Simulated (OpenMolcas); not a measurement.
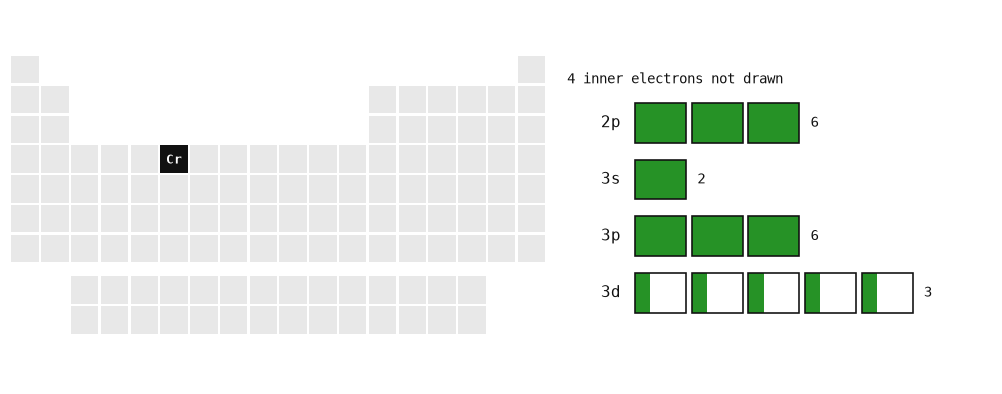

Left, the place of chromium in the periodic table; right, the outer shells of the leading configuration of the lowest level: a box for each of the 2l + 1 orbitals, shaded by the share of the shell that is filled, with the electron count at the right.

## Run report: Cr³⁺, multiconfigurational calculation

Cr³⁺, among 5 point charges of −1.5 e at 1.84 Å, trigonal bipyramid (D3h), axial distortion 1.17, whose field is part of the energies. Computed at this level: state-averaged SS-CASPT2, IPEA shift 0.25, imaginary shift 0.1 hartree, closed shells 3s 3p correlated, active space 3 electrons in the shell 3d, basis ANO-RCC-VDZP, DKH2 scalar Hamiltonian, spin-orbit coupling by RASSI with atomic mean-field integrals (OpenMolcas).

Input file:
```
&GATEWAY
Coord
1

Cr 0.0 0.0 0.0
Basis=ANO-RCC-VDZP
Group=NoSym
NoMove
AngMom=0.0 0.0 0.0
AMFI
XField
5 Angstrom 0
1.840000 0.000000 0.000000 -1.500000
-0.920000 1.593487 0.000000 -1.500000
-0.920000 -1.593487 0.000000 -1.500000
0.000000 0.000000 2.152800 -1.500000
0.000000 0.000000 -2.152800 -1.500000
&SEWARD
&RASSCF
FileOrb=start.orb
Symmetry=1
Spin=4
nActEl=3 0 0
Inactive=9
Ras2=5
CIRoot=10 10 1
SDav=10
CIMx=300
Iter=120 100
PrWF=0.3
OrbListing=Nothing
MaxOrb=0
>>> COPY $Project.JobIph JOB001
&RASSCF
FileOrb=start.orb
Symmetry=1
Spin=2
nActEl=3 0 0
Inactive=9
Ras2=5
CIRoot=40 40 1
SDav=40
CIMx=300
Iter=120 100
PrWF=0.3
OrbListing=Nothing
MaxOrb=0
>>> COPY $Project.JobIph JOB002
&RASSI
NrOfJobIphs=2 10 40
1 2 3 4 5 6 7 8 9 10
1 2 3 4 5 6 7 8 9 10 11 12 13 14 15 16 17 18 19 20 21 22 23 24 25 26 27
28 29 30 31 32 33 34 35 36 37 38 39 40
IphNames
JOB001
JOB002
EJob
SpinOrbit
DIPRint=1.0
SOCoupling=1000.0
Subsets=2
Property=9
'ANGMOM' 1 'ANGMOM' 2 'ANGMOM' 3 'MLTPL  1' 1 'MLTPL  1' 2 'MLTPL  1' 3
'AMFI' 1 'AMFI' 2 'AMFI' 3
SOProperty=3
'ANGMOM' 1 'ANGMOM' 2 'ANGMOM' 3
>>> COPY JOB001 $Project.JobIph
&CASPT2
Multistate=10 1 2 3 4 5 6 7 8 9 10
NoMult
Frozen=5
IPEA=0.25
Imaginary=0.1
MaxIter=60
WThr=0.0 0.3 0.05
PrWF=0.5
NoMix
>>> COPY JOB002 $Project.JobIph
&CASPT2
Multistate=40 1 2 3 4 5 6 7 8 9 10 11 12 13 14 15 16 17 18 19 20 21 22
23 24 25 26 27 28 29 30 31 32 33 34 35 36 37 38 39 40
NoMult
Frozen=5
IPEA=0.25
Imaginary=0.1
MaxIter=60
WThr=0.0 0.3 0.05
PrWF=0.5
NoMix
```

The file start.orb holds starting orbitals from an earlier step. A driver script formed the levels outside the program, from RASSI's spin-orbit matrix and the CASPT2 energies (for multi-state variants, the effective Hamiltonian), averaged over the components of each term or state. The log and the time are those of the CASPT2 step.

Launched with:
```bash
OMP_NUM_THREADS=1 MOLCAS_MEM=1689 MOLCAS_PROJECT=a pymolcas a.inp > a.log  # once for each step of the input, in one work folder
```

Output (extracts):
```
--- CASPT2 ---
Orbital specifications:
      -----------------------

      Symmetry species                           1
                                                 a
      Frozen orbitals                            5
      Inactive orbitals                          4
      Active orbitals                            5
      Secondary orbitals                        20
      Deleted orbitals                           0
      Number of basis functions                 34
Type of calculation                        SS-CASPT2
      Fock operator                              state-specific
      IPEA shift                                 0.25
      Real shift                                 0.00
      Imaginary shift                            0.10
      The input orbitals will be transformed to quasi-canonical
Reference energy:       -1053.8698428752
      E2 (Non-variational):      -0.2555381323
      Shift correction:          -0.0000804881
      E2 (Variational):          -0.2556186204
      Total energy:           -1054.1254614957
      Residual norm:              0.0000001549
      Reference weight:           0.95933
      Contributions to the CASPT2 correlation energy
      Active & Virtual Only:         -0.0160960201
      One Inactive Excited:          -0.1111856184
      Two Inactive Excited:          -0.1282564937
Reference energy:       -1053.8698428711
      E2 (Non-variational):      -0.2563541498
      Shift correction:          -0.0000824394
      E2 (Variational):          -0.2564365891
      Total energy:           -1054.1262794603
      Residual norm:              0.0000001999
      Reference weight:           0.95897
      Contributions to the CASPT2 correlation energy
      Active & Virtual Only:         -0.0163641208
      One Inactive Excited:          -0.1117092686
      Two Inactive Excited:          -0.1282807603
::    CASPT2 Root  1     Total energy:  -1054.12546150
::    CASPT2 Root  2     Total energy:  -1054.12627946
::    CASPT2 Root  3     Total energy:  -1054.11625660
::    CASPT2 Root  4     Total energy:  -1054.11625650
::    CASPT2 Root  5     Total energy:  -1054.11527485
::    CASPT2 Root  6     Total energy:  -1054.11528269
::    CASPT2 Root  7     Total energy:  -1054.10907399
::    CASPT2 Root  8     Total energy:  -1054.05359479
::    CASPT2 Root  9     Total energy:  -1054.04966134
::    CASPT2 Root 10     Total energy:  -1054.04966080
--- CASPT2 ---
Orbital specifications:
      -----------------------

      Symmetry species                           1
                                                 a
      Frozen orbitals                            5
      Inactive orbitals                          4
      Active orbitals                            5
      Secondary orbitals                        20
      Deleted orbitals                           0
      Number of basis functions                 34
Type of calculation                        SS-CASPT2
      Fock operator                              state-specific
      IPEA shift                                 0.25
      Real shift                                 0.00
      Imaginary shift                            0.10
      The input orbitals will be transformed to quasi-canonical
Reference energy:       -1053.7853253363
      E2 (Non-variational):      -0.2695151067
      Shift correction:          -0.0001351676
      E2 (Variational):          -0.2696502743
      Total energy:           -1054.0549756106
      Residual norm:              0.0000006749
      Reference weight:           0.95354
      Contributions to the CASPT2 correlation energy
      Active & Virtual Only:         -0.0215029774
      One Inactive Excited:          -0.1162813968
      Two Inactive Excited:          -0.1317307325
Reference energy:       -1053.7849907316
      E2 (Non-variational):      -0.2678086754
      Shift correction:          -0.0001072126
      E2 (Variational):          -0.2679158881
      Total energy:           -1054.0529066197
      Residual norm:              0.0000003350
      Reference weight:           0.95479
      Contributions to the CASPT2 correlation energy
      Active & Virtual Only:         -0.0207996426
      One Inactive Excited:          -0.1160835807
      Two Inactive Excited:          -0.1309254521
::    CASPT2 Root  1     Total energy:  -1054.05497561
::    CASPT2 Root  2     Total energy:  -1054.05290662
::    CASPT2 Root  3     Total energy:  -1054.05290592
::    CASPT2 Root  4     Total energy:  -1054.05301572
::    CASPT2 Root  5     Total energy:  -1054.05296874
::    CASPT2 Root  6     Total energy:  -1054.05095169
::    CASPT2 Root  7     Total energy:  -1054.05095726
::    CASPT2 Root  8     Total energy:  -1054.04527751
::    CASPT2 Root  9     Total energy:  -1054.04526594
::    CASPT2 Root 10     Total energy:  -1054.03123956
::    CASPT2 Root 11     Total energy:  -1054.02944535
::    CASPT2 Root 12     Total energy:  -1054.02944430
::    CASPT2 Root 13     Total energy:  -1054.02767496
::    CASPT2 Root 14     Total energy:  -1054.02745833
::    CASPT2 Root 15     Total energy:  -1054.01700415
::    CASPT2 Root 16     Total energy:  -1054.01699994
::    CASPT2 Root 17     Total energy:  -1054.01626045
::    CASPT2 Root 18     Total energy:  -1054.01623001
::    CASPT2 Root 19     Total energy:  -1054.02210278
::    CASPT2 Root 20     Total energy:  -1054.02208451
::    CASPT2 Root 21     Total energy:  -1054.02035658
::    CASPT2 Root 22     Total energy:  -1054.00724577
::    CASPT2 Root 23     Total energy:  -1054.00742685
::    CASPT2 Root 24     Total energy:  -1054.01975536
::    CASPT2 Root 25     Total energy:  -1054.01975772
::    CASPT2 Root 26     Total energy:  -1054.01724507
::    CASPT2 Root 27     Total energy:  -1054.00540847
::    CASPT2 Root 28     Total energy:  -1054.00540839
::    CASPT2 Root 29     Total energy:  -1053.95941643
::    CASPT2 Root 30     Total energy:  -1053.95947686
```

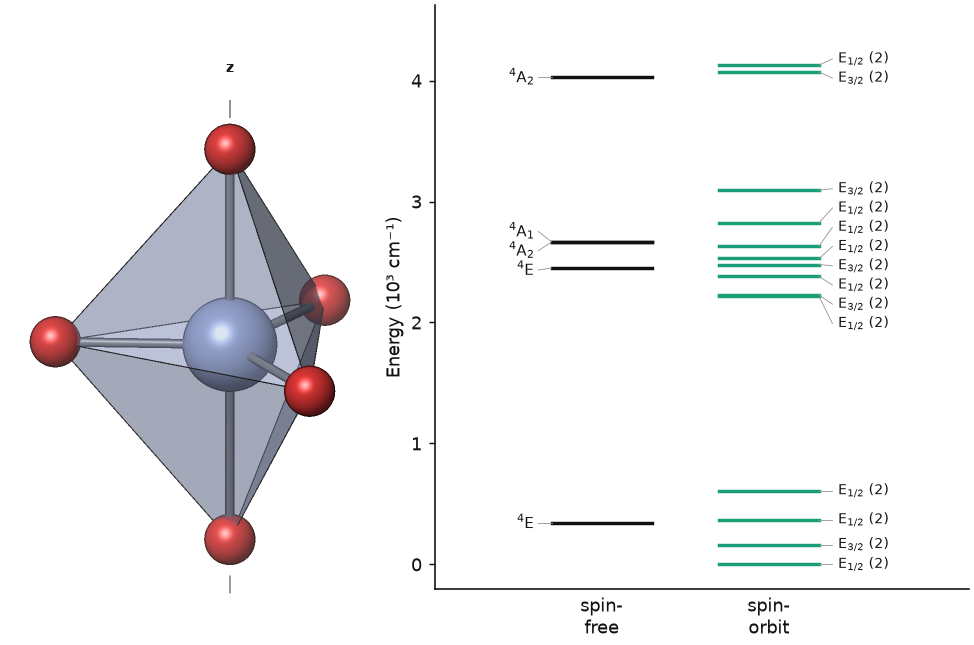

Cr³⁺ (3d³) among 5 point charges of −1.5 e at 1.84 Å, arranged as: trigonal bipyramid (D3h), axial distortion 1.17, with its levels. Labels give the representation in O, Td, D4 or D3 as the site allows (double group for half-integer spin) where it could be assigned and, in brackets, the degeneracy; spin-free states, where drawn, share the zero of the spin-orbit levels. The ground level is E₁/₂, a Kramers doublet, 100 % from states of spin multiplicity 4. Its principal g values are 0.02, 0.02 and 2.00, easy-axis. The next level lies at 164 cm⁻¹ (E₃/₂). The lowest spin-free state is ⁴E, from the free-ion F term; of the same spin there follow at 2,110 cm⁻¹ (⁴E), 2,320 cm⁻¹ (⁴A₂) and 2,330 cm⁻¹ (⁴A₁) above it.

Summary:

- outcome: converged
- energy of the lowest spin-free term: −1054.12587 hartree
- energy of the lowest spin-orbit level: −1054.12742 hartree
- CASPT2 correlation energy: −0.2560 hartree
- largest spread among components of a term: 179.5 cm⁻¹
- lowest reference weight: 0.948
- hardware: 1 CPU thread, shared host
- wall time: 3.7 s

Notes:

The components of ⁴E, which symmetry makes degenerate, are split by 180 cm⁻¹ in CASPT2. This is an artefact; the levels of such states rest on averages and are uncertain by about as much. Limits: point charges lack covalency, field too small at true ligand charges.
